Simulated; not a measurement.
**What a change does: single-point calculation on HfO₂**

System: HfO₂ (I4mm, 3 atoms in the cell).
Method of run A: DFT PBE, scalar-relativistic, plane waves, PAW, no spin polarisation.

The structure derives from an entry of the Crystallography Open Database. Text and figures count atoms from 1; the logs count them from 0 in places.

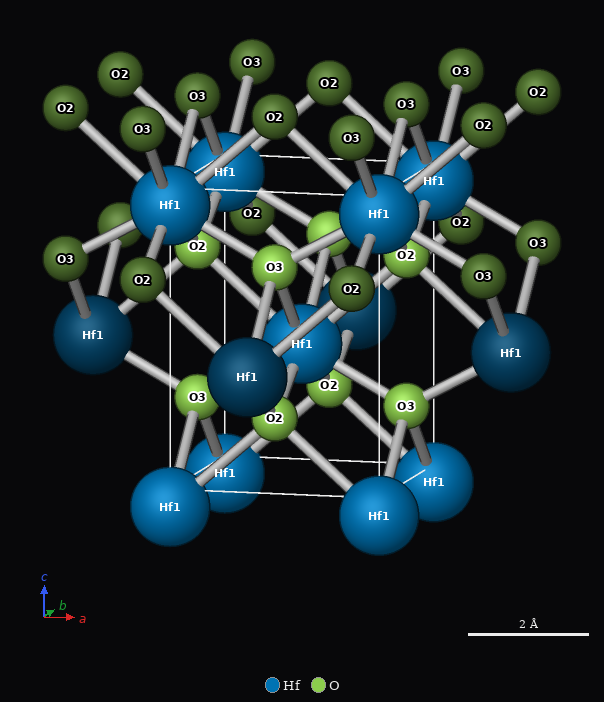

The structure as given in the input (ball-and-stick view of the cell 2 times as large as that of the calculation, set on its symmetry axes, seen slightly off an axis; neighbours outside the cell are drawn fainter; atoms are numbered from 1 in the order of the input). An atom can appear more than once, as a periodic image.

Input, run A:
```yaml
crystal:
  lattice:
    - [0.0, 2.5575, 2.5575]
    - [2.5575, 0.0, 2.5575]
    - [2.5575, 2.5575, 0.0]
  atoms:
    - { symbol: Hf, position: [0.0586510264, -0.0586510264, -0.0586510264] }
    - { symbol: O, position: [0.25, 0.25, 0.25] }
    - { symbol: O, position: [0.75, 0.75, 0.75] }
basis:
  ecutwfc: 420
kpoints:
  mp_grid: { grid: [8, 8, 8] }
hamiltonian:
  xc: pbe
scf:
  occupations: { method: gaussian, width: 0.05 }
output:
  forces: true
  stress: true
  eigenvalues: true
```

Command:
```bash
dft run input.yaml --threads 1 --pin off --max-ram 2560MiB --backend cpu --events-out ev --progress --plain --runs-dir out
```

Hardware: 1 thread of Intel Xeon @ 2.50GHz (Skylake/Cascade Lake), 32 GiB of memory available, shared host.

Output, shortened to warnings, some set-up lines, iterations and results (run A):
```
Basis set: ecut = 420 eV, 645 PW (Γ), exchange–correlation on 50×50×50 points (8 copies of the dense FFT grid, shifted against one another)
Symmetry: 8 space group operations
k-points: 59 of 512 (time reversal used)
Initial density: superposition of atomic densities (neutral atoms: chi_scale 0, normalization atom), corrected by the library's trained network
[...]
SCF iter   1: F=—  HF=-16861.144620 eV  |F-HF|=—  |Δ(HF+E_count)|=         —  Δρ=2.63e-3  dr2=1.20e-3  ethr=1.77e-3  ⟨swp⟩=4.5  Hψ=4950  notcnv=0
SCF iter   2: F=—  HF=-16861.145778 eV  |F-HF|=—  |Δ(HF+E_count)|=   1.16e-3  Δρ=1.55e-3  dr2=4.94e-4  ethr=3.16e-6  ⟨swp⟩=2.2  Hψ=2902  notcnv=0
SCF iter   3: F=—  HF=-16861.145962 eV  |F-HF|=—  |Δ(HF+E_count)|=   1.84e-4  Δρ=8.54e-4  dr2=1.59e-4  ethr=1.30e-6  ⟨swp⟩=2.0  Hψ=2236  notcnv=0
SCF iter   4: F=—  HF=-16861.146052 eV  |F-HF|=—  |Δ(HF+E_count)|=   9.06e-5  Δρ=1.12e-4  dr2=3.05e-6  ethr=4.18e-7  ⟨swp⟩=2.0  Hψ=2234  notcnv=0
SCF iter   5: F=—  HF=-16861.146075 eV  |F-HF|=—  |Δ(HF+E_count)|=   2.30e-5  Δρ=4.40e-5  dr2=3.48e-7  ethr=8.02e-9  ⟨swp⟩=2.0  Hψ=2413  notcnv=0
SCF iter   6: F=-16861.146076 eV  HF=-16861.146076 eV  |F-HF|=4.11e-9  |Δ(HF+E_count)|=   6.35e-7  Δρ=1.11e-5  dr2=2.50e-8  ethr=2.63e-10  ⟨swp⟩=6.1  Hψ=6666  notcnv=0
SCF 1 converged in 6 iterations: F = -16861.146076 eV  dr2 = 2.50e-8
SCF converged after 6 iterations
Free energy (F): -16861.146076 eV
Harris-Foulkes:  -16861.146076 eV  (|F-HF|=4.11e-9)
Internal energy: -16861.146076 eV  (E = F + TS)
E sigma→0 (E₀):  -16861.146076 eV
Fermi energy:    17.442314 eV
--- Per-component energies (eV) ---
  E_band       = 33.453669
  E_kinetic    = 773.257937
  E_local      = -5865.011522  (includes V_loc(G=0)·N_el)
  E_nonlocal   = -1146.875263
  E_hartree    = 2686.684077
  E_xc         = -448.083682
  E_vxc        = -455.233732  (∫ρ·V_xc dr)
  E_paw        = -7243.305480  (= ΣΔE_a)
  E_vpaw       = 1353.951769  (= ΣTr[D̂ρ^β])
  E_aug_tail   = 0.004972  (compensation charges beyond the density's cutoff)
  E_ewald      = -5617.817114
  E_smearing   = -0.000000  (= −TS)
  E_closure    = 0.000000  (closes the sum)
  Σ components = -16861.146076   (vs F -16861.146076, Δ=0.00e0)
--- Forces (eV/Å), atoms counted from 1 ---
  atom   1  Hf     2.12525647    -0.00000000     0.00000000
  atom   2  O     -1.06259479     0.00000000    -0.00000000
  atom   3  O     -1.06259479     0.00000000     0.00000000
  max |Σ_I F_I| component: 6.69e-5 eV/Å
--- Stress (GPa, compression-positive) ---
        5.970496       0.000000       0.000000
        0.000000       6.703308       0.000000
        0.000000       0.000000       6.703308
  P = ⅓ Tr σ = 6.4590 GPa (64.590 kbar)
```

Run B used a changed input.

The two runs side by side:

| quantity | run A | run B |
| --- | --- | --- |
| outcome | converged | converged |
| free energy per atom (eV) | −5620.3820 | −5620.2317 |
| gap on the mesh (eV) | 3.69 | 3.36 |
| pressure (GPa) | 6.46 | 17.83 |
| largest force (eV/Å) | 2.125 | 4.754 |
| SCF iterations | 6 | 6 |
| irreducible k-points | 59 | 95 |
| plane waves at Γ | 645 | 645 |
| wall time (shared host) | 4.3 s | 6.1 s |

What was changed in the input?

The change (lines with − go, lines with + come):
```diff
-    - { symbol: Hf, position: [0.0586510264, -0.0586510264, -0.0586510264] }
+    - { symbol: Hf, position: [0.0, 0.0, -0.1173020528] }
```

With the same functional and potentials, run B lies 150.3 meV per atom higher. The gap on the mesh goes from 3.69 to 3.36 eV. The pressure goes from 6.46 to 17.83 GPa. The largest force goes from 2.125 to 4.754 eV/Å. The number of SCF iterations is the same. The irreducible k-points go from 59 to 95. On the same kind of shared host run B took about 1.4 times as long.

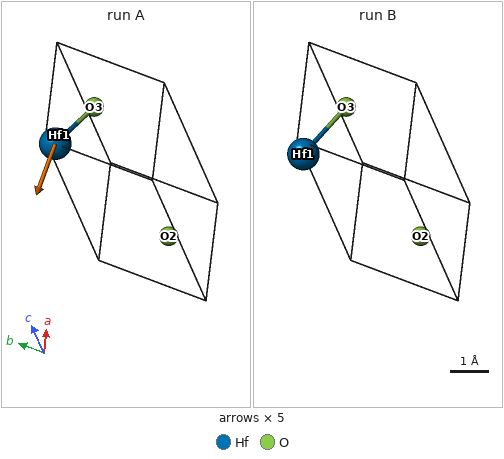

The two input geometries at one scale (ball-and-stick view of the cell of the calculation, seen at an oblique angle). The orange arrows on the first give the shifts of the atoms relative to the cell, magnified 5 times. The atom that moves furthest is Hf1 (0.30 Å). O stays in place. The cell doesn't change. Among the contacts that change: Hf1–O2 2.056 → 2.255 Å.

Output, shortened to warnings, some set-up lines, iterations and results (run B):
```
Basis set: ecut = 420 eV, 645 PW (Γ), exchange–correlation on 50×50×50 points (8 copies of the dense FFT grid, shifted against one another)
Symmetry: 4 space group operations
k-points: 95 of 512 (time reversal used)
Initial density: superposition of atomic densities (neutral atoms: chi_scale 0, normalization atom), corrected by the library's trained network
[...]
SCF iter   1: F=—  HF=-16860.693484 eV  |F-HF|=—  |Δ(HF+E_count)|=         —  Δρ=3.35e-3  dr2=1.79e-3  ethr=1.77e-3  ⟨swp⟩=4.9  Hψ=8086  notcnv=0
SCF iter   2: F=—  HF=-16860.694746 eV  |F-HF|=—  |Δ(HF+E_count)|=   1.26e-3  Δρ=1.65e-3  dr2=4.61e-4  ethr=4.71e-6  ⟨swp⟩=2.0  Hψ=4434  notcnv=0
SCF iter   3: F=—  HF=-16860.695333 eV  |F-HF|=—  |Δ(HF+E_count)|=   5.87e-4  Δρ=1.35e-3  dr2=5.23e-4  ethr=1.21e-6  ⟨swp⟩=2.0  Hψ=3896  notcnv=0
SCF iter   4: F=—  HF=-16860.695214 eV  |F-HF|=—  |Δ(HF+E_count)|=   1.19e-4  Δρ=1.51e-4  dr2=5.53e-6  ethr=1.21e-6  ⟨swp⟩=2.0  Hψ=3550  notcnv=0
SCF iter   5: F=—  HF=-16860.695199 eV  |F-HF|=—  |Δ(HF+E_count)|=   1.49e-5  Δρ=6.02e-5  dr2=7.05e-7  ethr=1.45e-8  ⟨swp⟩=2.0  Hψ=3907  notcnv=0
SCF iter   6: F=-16860.695200 eV  HF=-16860.695200 eV  |F-HF|=6.29e-8  |Δ(HF+E_count)|=   1.48e-6  Δρ=1.68e-5  dr2=5.12e-8  ethr=2.63e-10  ⟨swp⟩=6.4  Hψ=10957  notcnv=0
SCF 1 converged in 6 iterations: F = -16860.695200 eV  dr2 = 5.12e-8
SCF converged after 6 iterations
Free energy (F): -16860.695200 eV
Harris-Foulkes:  -16860.695200 eV  (|F-HF|=6.29e-8)
Internal energy: -16860.695200 eV  (E = F + TS)
E sigma→0 (E₀):  -16860.695200 eV
Fermi energy:    17.233380 eV
--- Per-component energies (eV) ---
  E_band       = 35.492364
  E_kinetic    = 777.386218
  E_local      = -5924.960234  (includes V_loc(G=0)·N_el)
  E_nonlocal   = -1145.952446
  E_hartree    = 2717.097526
  E_xc         = -448.990362
  E_vxc        = -456.401201  (∫ρ·V_xc dr)
  E_paw        = -7244.688006  (= ΣΔE_a)
  E_vpaw       = 1351.230191  (= ΣTr[D̂ρ^β])
  E_aug_tail   = 0.005010  (compensation charges beyond the density's cutoff)
  E_ewald      = -5590.592906
  E_smearing   = -0.000000  (= −TS)
  E_closure    = 0.000000  (closes the sum)
  Σ components = -16860.695200   (vs F -16860.695200, Δ=0.00e0)
--- Forces (eV/Å), atoms counted from 1 ---
  atom   1  Hf     3.36142092     3.36142092     0.00000000
  atom   2  O     -1.68069062    -1.68069062     2.16552932
  atom   3  O     -1.68069062    -1.68069062    -2.16552932
  max |Σ_I F_I| component: 3.97e-5 eV/Å
--- Stress (GPa, compression-positive) ---
       15.870429      14.055688      -0.000000
       14.055688      15.870429       0.000000
        0.000000       0.000000      21.742266
  P = ⅓ Tr σ = 17.8277 GPa (178.277 kbar)
```

For both runs: Spin–orbit coupling is left out, which matters for Hf. For run A: The cell is under a pressure of 6.5 GPa at this level, so it is not at its equilibrium volume. For run B: The cell is under a pressure of 17.8 GPa at this level, so it is not at its equilibrium volume.
